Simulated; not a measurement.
# TiH₄S₂O₂: molecular dynamics (part 1 of 2)

The run: molecular dynamics of TiH₄S₂O₂, SMILES [OH][Ti]([OH])([SH])[SH]. Method and program: UKS BLYP-d4/def2-SVP.

The geometry comes from this level: PBE0-D4/def2-TZVP. Figures and captions count atoms from 1; the log counts them from 0 in places.

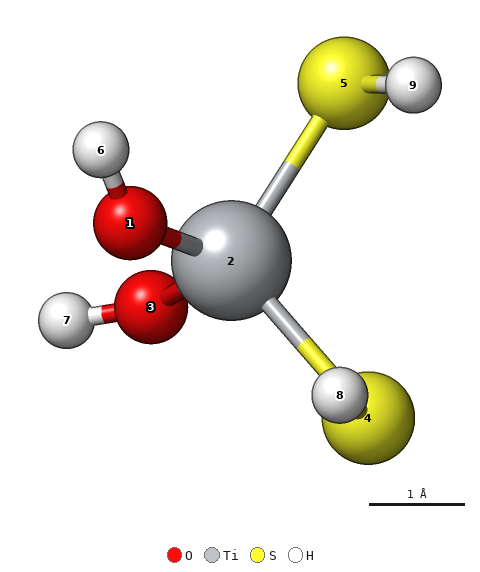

**Figure 1.** The starting structure (ball-and-stick view, seen at a tilt; atoms are numbered from 1 in the order of the input). Sticks mark near contacts.

**Input file**
```yaml
crystal:
  periodic: [false, false, false]
  atoms:
    - {symbol: O, position_ang: [0.137432, 0.671994, -1.444296]}
    - {symbol: Ti, position_ang: [0.256145, -0.138661, 0.129438]}
    - {symbol: O, position_ang: [1.899238, -0.601214, 0.594178]}
    - {symbol: S, position_ang: [-1.113986, -1.988515, 0.076286]}
    - {symbol: S, position_ang: [-0.421395, 1.294488, 1.791719]}
    - {symbol: H, position_ang: [-0.013381, 1.550530, -1.793252]}
    - {symbol: H, position_ang: [2.795569, -0.567883, 0.258971]}
    - {symbol: H, position_ang: [-1.747177, -1.516849, -1.013546]}
    - {symbol: H, position_ang: [-1.703843, 1.249908, 1.383401]}
basis:
  gaussian: {orbitals: def2-SVP}
magnetization: {spin_polarized: true, initial_magnetization: 0}
hamiltonian: {xc: {name: BLYP}, dispersion: d4}
md: {timestep: 0.5 fs, n_steps: 50, ensemble: nve, temperature: 500, initial_velocities: maxwell_boltzmann, seed: 82}
```

Run as:
```bash
dft run in.yaml --threads 4 --pin off --events-out ev --progress --plain --max-ram 10444MiB
```

**What the program printed**
```
Functional definition: BLYP
  name "BLYP"
  cite "Becke, Phys. Rev. A 38, 3098 (1988) doi:10.1103/PhysRevA.38.3098"
  cite "Lee, Yang & Parr, Phys. Rev. B 37, 785 (1988) doi:10.1103/PhysRevB.37.785"
  parameter beta = 0.0042
  parameter a = 0.04918
  parameter b = 0.132
  parameter c = 0.2533
  parameter d = 0.349
  exchange = b88_x(beta = beta)
  correlation = lyp_c(a = a, b = b, c = c, d = d)
1308 factors; their error is unknown
mean field evaluation 1: about -48924.4631 eV, gradient 6.1e1 eV
mean field evaluation 2: about -48611.4550 eV, gradient 2.8e2 eV
mean field evaluation 4: about -48847.8037 eV, gradient 1.6e2 eV
mean field evaluation 8: about -48937.7125 eV, gradient 1.4e-3 eV
mean field -48937.71251207 eV, -1798.4277636456 hartree, gradient 1.3e-5 eV, S^2 0.000000; 0 other end points of the search recorded, 0 dependent functions left out
the calculation of the forces begins
reference -48937.71298367 eV, -1798.4277809765 hartree; 37, 37 occupied and 78, 78 virtual orbitals, 1308 factors
md step     0: t =     0.00 fs  T =   500.0 K  F+E_penalty+E_count = -48938.26075187 eV  E_kin = 0.452410 eV  conserved = -48937.80834187 eV  (44 SCF iters)
these checks for a lower state are left out or cut short: starts, cluster_reference, orbital_swaps, neighbouring_geometries, increment
1308 factors; their error is unknown
mean field evaluation 16: about -48937.6995 eV, gradient 1.4e-4 eV
mean field -48937.69951955 eV, -1798.4272861792 hartree, gradient 1.4e-5 eV, S^2 0.000000; 0 other end points of the search recorded, 0 dependent functions left out
the calculation of the forces begins
reference -48937.69999117 eV, -1798.4273035110 hartree; 37, 37 occupied and 78, 78 virtual orbitals, 1308 factors
md step     1: t =     0.50 fs  T =   486.4 K  F+E_penalty+E_count = -48938.24798457 eV  E_kin = 0.440117 eV  conserved = -48937.80786768 eV  (35 SCF iters, 3 dispersion substeps)
[... from here on the SCF iterations and repeated set-up lines of each step are left out, up to the last step ...]
md step     2: t =     1.00 fs  T =   474.4 K  F+E_penalty+E_count = -48938.23662327 eV  E_kin = 0.429212 eV  conserved = -48937.80741105 eV  (34 SCF iters, 3 dispersion substeps)
md step     3: t =     1.50 fs  T =   471.1 K  F+E_penalty+E_count = -48938.23362532 eV  E_kin = 0.426302 eV  conserved = -48937.80732303 eV  (34 SCF iters, 3 dispersion substeps)
md step     4: t =     2.00 fs  T =   478.2 K  F+E_penalty+E_count = -48938.24039995 eV  E_kin = 0.432675 eV  conserved = -48937.80772479 eV  (35 SCF iters, 3 dispersion substeps)
md step     5: t =     2.50 fs  T =   489.3 K  F+E_penalty+E_count = -48938.25111542 eV  E_kin = 0.442770 eV  conserved = -48937.80834516 eV  (36 SCF iters, 3 dispersion substeps)
md step     6: t =     3.00 fs  T =   495.0 K  F+E_penalty+E_count = -48938.25661029 eV  E_kin = 0.447843 eV  conserved = -48937.80876715 eV  (36 SCF iters, 3 dispersion substeps)
md step     7: t =     3.50 fs  T =   488.2 K  F+E_penalty+E_count = -48938.25051212 eV  E_kin = 0.441739 eV  conserved = -48937.80877361 eV  (36 SCF iters, 3 dispersion substeps)
md step     8: t =     4.00 fs  T =   468.8 K  F+E_penalty+E_count = -48938.23261490 eV  E_kin = 0.424181 eV  conserved = -48937.80843438 eV  (36 SCF iters, 3 dispersion substeps)
md step     9: t =     4.50 fs  T =   442.2 K  F+E_penalty+E_count = -48938.20803228 eV  E_kin = 0.400068 eV  conserved = -48937.80796434 eV  (36 SCF iters, 3 dispersion substeps)
md step    10: t =     5.00 fs  T =   416.0 K  F+E_penalty+E_count = -48938.18401508 eV  E_kin = 0.376449 eV  conserved = -48937.80756646 eV  (35 SCF iters, 3 dispersion substeps)
md step    11: t =     5.50 fs  T =   397.2 K  F+E_penalty+E_count = -48938.16677996 eV  E_kin = 0.359419 eV  conserved = -48937.80736124 eV  (35 SCF iters, 3 dispersion substeps)
md step    12: t =     6.00 fs  T =   389.2 K  F+E_penalty+E_count = -48938.15952737 eV  E_kin = 0.352141 eV  conserved = -48937.80738603 eV  (36 SCF iters, 3 dispersion substeps)
md step    13: t =     6.50 fs  T =   391.4 K  F+E_penalty+E_count = -48938.16177835 eV  E_kin = 0.354163 eV  conserved = -48937.80761512 eV  (36 SCF iters, 3 dispersion substeps)
md step    14: t =     7.00 fs  T =   399.8 K  F+E_penalty+E_count = -48938.16975999 eV  E_kin = 0.361781 eV  conserved = -48937.80797925 eV  (36 SCF iters, 3 dispersion substeps)
md step    15: t =     7.50 fs  T =   408.0 K  F+E_penalty+E_count = -48938.17755845 eV  E_kin = 0.369185 eV  conserved = -48937.80837375 eV  (35 SCF iters, 3 dispersion substeps)
md step    16: t =     8.00 fs  T =   409.2 K  F+E_penalty+E_count = -48938.17888159 eV  E_kin = 0.370221 eV  conserved = -48937.80866038 eV  (35 SCF iters, 3 dispersion substeps)
md step    17: t =     8.50 fs  T =   398.6 K  F+E_penalty+E_count = -48938.16931617 eV  E_kin = 0.360628 eV  conserved = -48937.80868799 eV  (35 SCF iters, 3 dispersion substeps)
md step    18: t =     9.00 fs  T =   376.1 K  F+E_penalty+E_count = -48938.14866443 eV  E_kin = 0.340299 eV  conserved = -48937.80836534 eV  (35 SCF iters, 3 dispersion substeps)
md step    19: t =     9.50 fs  T =   347.4 K  F+E_penalty+E_count = -48938.12215773 eV  E_kin = 0.314366 eV  conserved = -48937.80779132 eV  (36 SCF iters, 3 dispersion substeps)
md step    20: t =    10.00 fs  T =   322.0 K  F+E_penalty+E_count = -48938.09870214 eV  E_kin = 0.291397 eV  conserved = -48937.80730524 eV  (36 SCF iters, 3 dispersion substeps)
md step    21: t =    10.50 fs  T =   307.7 K  F+E_penalty+E_count = -48938.08568968 eV  E_kin = 0.278413 eV  conserved = -48937.80727655 eV  (35 SCF iters, 3 dispersion substeps)
md step    22: t =    11.00 fs  T =   304.9 K  F+E_penalty+E_count = -48938.08361866 eV  E_kin = 0.275875 eV  conserved = -48937.80774404 eV  (35 SCF iters, 3 dispersion substeps)
md step    23: t =    11.50 fs  T =   306.4 K  F+E_penalty+E_count = -48938.08555889 eV  E_kin = 0.277209 eV  conserved = -48937.80834966 eV  (35 SCF iters, 3 dispersion substeps)
md step    24: t =    12.00 fs  T =   302.5 K  F+E_penalty+E_count = -48938.08234319 eV  E_kin = 0.273666 eV  conserved = -48937.80867682 eV  (26 SCF iters, 3 dispersion substeps)
md step    25: t =    12.50 fs  T =   287.6 K  F+E_penalty+E_count = -48938.06876773 eV  E_kin = 0.260192 eV  conserved = -48937.80857611 eV  (35 SCF iters, 3 dispersion substeps)
md step    26: t =    13.00 fs  T =   262.9 K  F+E_penalty+E_count = -48938.04605251 eV  E_kin = 0.237875 eV  conserved = -48937.80817779 eV  (36 SCF iters, 3 dispersion substeps)
md step    27: t =    13.50 fs  T =   234.7 K  F+E_penalty+E_count = -48938.02010682 eV  E_kin = 0.212393 eV  conserved = -48937.80771422 eV  (36 SCF iters, 3 dispersion substeps)
md step    28: t =    14.00 fs  T =   210.7 K  F+E_penalty+E_count = -48937.99804047 eV  E_kin = 0.190665 eV  conserved = -48937.80737518 eV  (36 SCF iters, 3 dispersion substeps)
md step    29: t =    14.50 fs  T =   196.6 K  F+E_penalty+E_count = -48937.98515504 eV  E_kin = 0.177896 eV  conserved = -48937.80725903 eV  (36 SCF iters, 3 dispersion substeps)
md step    30: t =    15.00 fs  T =   194.4 K  F+E_penalty+E_count = -48937.98329046 eV  E_kin = 0.175907 eV  conserved = -48937.80738357 eV  (35 SCF iters, 3 dispersion substeps)
md step    31: t =    15.50 fs  T =   202.0 K  F+E_penalty+E_count = -48937.99047371 eV  E_kin = 0.182766 eV  conserved = -48937.80770778 eV  (35 SCF iters, 3 dispersion substeps)
md step    32: t =    16.00 fs  T =   213.8 K  F+E_penalty+E_count = -48938.00157878 eV  E_kin = 0.193437 eV  conserved = -48937.80814201 eV  (36 SCF iters, 3 dispersion substeps)
md step    33: t =    16.50 fs  T =   222.4 K  F+E_penalty+E_count = -48938.00981887 eV  E_kin = 0.201269 eV  conserved = -48937.80855002 eV  (37 SCF iters, 3 dispersion substeps)
md step    34: t =    17.00 fs  T =   221.3 K  F+E_penalty+E_count = -48938.00899411 eV  E_kin = 0.200237 eV  conserved = -48937.80875674 eV  (37 SCF iters, 3 dispersion substeps)
md step    35: t =    17.50 fs  T =   207.4 K  F+E_penalty+E_count = -48937.99625825 eV  E_kin = 0.187658 eV  conserved = -48937.80860036 eV  (37 SCF iters, 3 dispersion substeps)
md step    36: t =    18.00 fs  T =   184.0 K  F+E_penalty+E_count = -48937.97450058 eV  E_kin = 0.166448 eV  conserved = -48937.80805230 eV  (36 SCF iters, 3 dispersion substeps)
md step    37: t =    18.50 fs  T =   160.4 K  F+E_penalty+E_count = -48937.95250274 eV  E_kin = 0.145154 eV  conserved = -48937.80734844 eV  (37 SCF iters, 3 dispersion substeps)
md step    38: t =    19.00 fs  T =   148.3 K  F+E_penalty+E_count = -48937.94111889 eV  E_kin = 0.134180 eV  conserved = -48937.80693902 eV  (36 SCF iters, 3 dispersion substeps)
md step    39: t =    19.50 fs  T =   154.0 K  F+E_penalty+E_count = -48937.94652388 eV  E_kin = 0.139376 eV  conserved = -48937.80714764 eV  (26 SCF iters, 3 dispersion substeps)
md step    40: t =    20.00 fs  T =   174.3 K  F+E_penalty+E_count = -48937.96553370 eV  E_kin = 0.157693 eV  conserved = -48937.80784076 eV  (36 SCF iters, 3 dispersion substeps)
md step    41: t =    20.50 fs  T =   197.9 K  F+E_penalty+E_count = -48937.98758057 eV  E_kin = 0.179043 eV  conserved = -48937.80853723 eV  (36 SCF iters, 3 dispersion substeps)
md step    42: t =    21.00 fs  T =   213.2 K  F+E_penalty+E_count = -48938.00178797 eV  E_kin = 0.192952 eV  conserved = -48937.80883626 eV  (36 SCF iters, 3 dispersion substeps)
md step    43: t =    21.50 fs  T =   214.9 K  F+E_penalty+E_count = -48938.00309643 eV  E_kin = 0.194428 eV  conserved = -48937.80866887 eV  (37 SCF iters, 3 dispersion substeps)
md step    44: t =    22.00 fs  T =   204.9 K  F+E_penalty+E_count = -48937.99361372 eV  E_kin = 0.185396 eV  conserved = -48937.80821754 eV  (37 SCF iters, 3 dispersion substeps)
md step    45: t =    22.50 fs  T =   190.5 K  F+E_penalty+E_count = -48937.98005546 eV  E_kin = 0.172333 eV  conserved = -48937.80772270 eV  (37 SCF iters, 3 dispersion substeps)
md step    46: t =    23.00 fs  T =   179.8 K  F+E_penalty+E_count = -48937.97005295 eV  E_kin = 0.162688 eV  conserved = -48937.80736478 eV  (37 SCF iters, 3 dispersion substeps)
md step    47: t =    23.50 fs  T =   179.0 K  F+E_penalty+E_count = -48937.96922949 eV  E_kin = 0.161991 eV  conserved = -48937.80723866 eV  (36 SCF iters, 3 dispersion substeps)
md step    48: t =    24.00 fs  T =   190.3 K  F+E_penalty+E_count = -48937.97958653 eV  E_kin = 0.172219 eV  conserved = -48937.80736802 eV  (36 SCF iters, 3 dispersion substeps)
md step    49: t =    24.50 fs  T =   211.5 K  F+E_penalty+E_count = -48937.99906978 eV  E_kin = 0.191351 eV  conserved = -48937.80771857 eV  (36 SCF iters, 3 dispersion substeps)
these checks for a lower state are left out or cut short: starts, cluster_reference, orbital_swaps, neighbouring_geometries, increment
1308 factors; their error is unknown
mean field -48937.47373902 eV, -1798.4189888978 hartree, gradient 1.5e-5 eV, S^2 0.000000; 0 other end points of the search recorded, 0 dependent functions left out
the calculation of the forces begins
reference -48937.47421080 eV, -1798.4190062356 hartree; 37, 37 occupied and 78, 78 virtual orbitals, 1308 factors
1308 factors; their error is unknown
mean field -48937.47373902 eV, -1798.4189888978 hartree, gradient 1.5e-5 eV, S^2 0.000000; 1 other end points of the search recorded, 0 dependent functions left out
the calculation of the forces begins
reference -48937.47421080 eV, -1798.4190062356 hartree; 37, 37 occupied and 78, 78 virtual orbitals, 1308 factors
md step    50: t =    25.00 fs  T =   236.5 K  F+E_penalty+E_count = -48938.02215049 eV  E_kin = 0.213957 eV  conserved = -48937.80819391 eV  (27 SCF iters, 3 dispersion substeps)
```

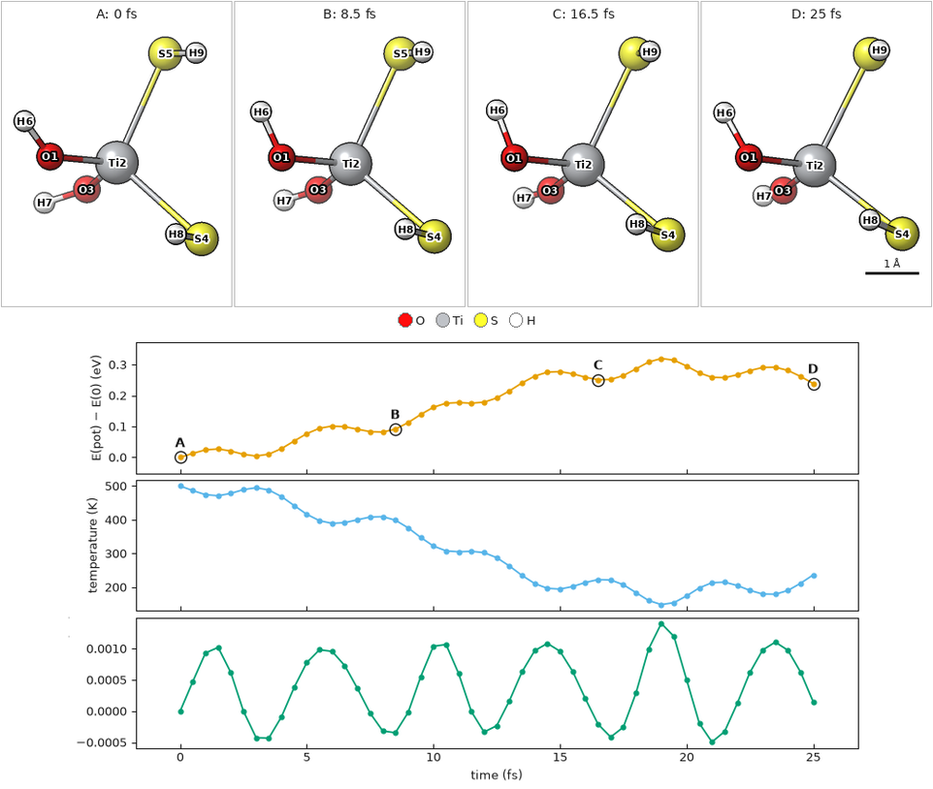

**Figure 2.** Frames of the molecular dynamics (ball-and-stick, seen at a tilt) above the curves, on which the letters mark them. The trajectory kept here has 51 frames over 25 fs. The temperature starts at 500 K, ranges from 148 to 500 K and averages 204 K over the second half. The potential energy ends 0.239 eV above its first value. The conserved quantity stays within 0.0019 eV. After an unweighted best fit of the last frame on the first, the root-mean-square displacement is 0.25 Å.

```
Total energy: -48938.02262228 eV, -1798.4391599856 hartree
Atom 0 at     0.074731     0.674920    -1.519973 Å, force     0.285898     0.335714     0.810780 eV/Å
Atom 1 at     0.309272    -0.174460     0.092189 Å, force    -0.011201     0.679934     0.138577 eV/Å
Atom 2 at     1.964124    -0.592507     0.540767 Å, force     1.155029    -0.075014     0.544271 eV/Å
Atom 3 at    -1.133323    -1.912326     0.137558 Å, force    -0.176266    -0.743921     0.066703 eV/Å
Atom 4 at    -0.503118     1.252297     1.824097 Å, force     0.858677    -0.208369    -0.182468 eV/Å
Atom 5 at     0.366681     1.608373    -1.363107 Å, force    -0.155966    -0.200727    -0.434149 eV/Å
Atom 6 at     2.913888    -0.658848     0.842807 Å, force    -1.180262     0.076470    -0.442781 eV/Å
Atom 7 at    -1.668206    -1.242740    -0.914503 Å, force    -0.234987     0.073283    -0.243827 eV/Å
Atom 8 at    -1.624424     1.442961     1.109532 Å, force    -0.540922     0.062631    -0.257106 eV/Å
Dipole moment:     0.443246     0.216078    -0.187060 e Å
```

**Trajectory as extended XYZ (Å, eV, eV/Å), 22 of the 51 frames kept, from step=0 to step=50**
```
9
Properties=species:S:1:pos:R:3:forces:R:3 step=0 time_fs=0.0 energy=-48938.26075 temperature=500.0
O     0.1374    0.6720   -1.4443    0.0989  -0.5771  -0.0484
Ti    0.2561   -0.1387    0.1294    0.0110  -0.0190   0.0017
O     1.8992   -0.6012    0.5942   -0.4228  -0.1542   0.4297
S    -1.1140   -1.9885    0.0763    0.0198  -0.4797   0.3994
S    -0.4214    1.2945    1.7917    0.3677   0.2529   0.4018
H    -0.0134    1.5505   -1.7933   -0.1356   0.7768  -0.3136
H     2.7956   -0.5679    0.2590    0.7925   0.0376  -0.3130
H    -1.7472   -1.5168   -1.0135   -0.2455   0.1881  -0.4039
H    -1.7038    1.2499    1.3834   -0.4861  -0.0255  -0.1537
9
Properties=species:S:1:pos:R:3:forces:R:3 step=2 time_fs=1.0 energy=-48938.23662 temperature=474.4
O     0.1347    0.6712   -1.4522    0.0383  -0.3503  -0.0262
Ti    0.2568   -0.1419    0.1292    0.1285   0.1134  -0.1044
O     1.9036   -0.6005    0.5904   -1.6874  -0.1671   0.7870
S    -1.1131   -1.9829    0.0789   -0.0060  -0.5579   0.4226
S    -0.4245    1.2925    1.7935    0.2078   0.2247   0.3056
H     0.0038    1.5757   -1.7577   -0.0747   0.4892  -0.1821
H     2.7928   -0.5742    0.2980    1.9624   0.0673  -0.6747
H    -1.7407   -1.5056   -1.0102   -0.2618   0.2005  -0.4329
H    -1.7081    1.2601    1.3635   -0.3072  -0.0197  -0.0950
```

Cost: a run of the calculation behind this (9 atoms in its input) needed 2.5 min of wall time on 4 threads of Arm Neoverse V1. The host was shared with other jobs. The program was a development build.
